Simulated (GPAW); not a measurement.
# Band structure of KI

KI, cubic, space group Pm3̄m (No. 221); a = 4.291 Å. The bands below were calculated in GPAW with the LDA functional (a plane-wave cutoff of 450 eV). Dots are the computed points. Zero is the top of the valence band.

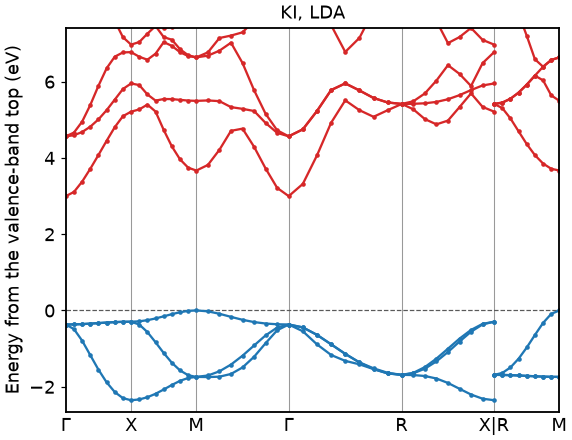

On the lines shown, the highest filled state is at M, the lowest empty one at Γ. The gap between them is 3.00 eV and indirect; the smallest vertical gap is 3.37 eV, at Γ. The top valence bands (3 of them) reach down to −2.4 eV. LDA as a rule gives too small a gap, so the measured one is probably larger. Spin–orbit coupling is left out; with I in the crystal it would split and shift some of these bands, gaps included. KI normally takes another structure (Fm3̄m).

| point | highest filled (eV) | lowest empty (eV) | difference (eV) |
| --- | --- | --- | --- |
| Γ | −0.37 | 3.00 | 3.37 |
| X | −0.30 | 5.21 | 5.51 |
| M | 0.00 | 3.67 | 3.67 |
| R | −1.69 | 5.41 | 7.10 |

Measured cost of this study's runs, whether or not they are used above (GPAW, LDA, KI, 2 atoms, cutoff 450 eV), all on 4 MPI ranks of Arm Neoverse V2, shared host:

| run | k-mesh | wall time |
| --- | --- | --- |
| SCF | 6×6×6 | 4.6 s |
| bands | – | 6.8 s |

Each time is that of one step. Some steps read the files of earlier runs, which need not all be listed here.
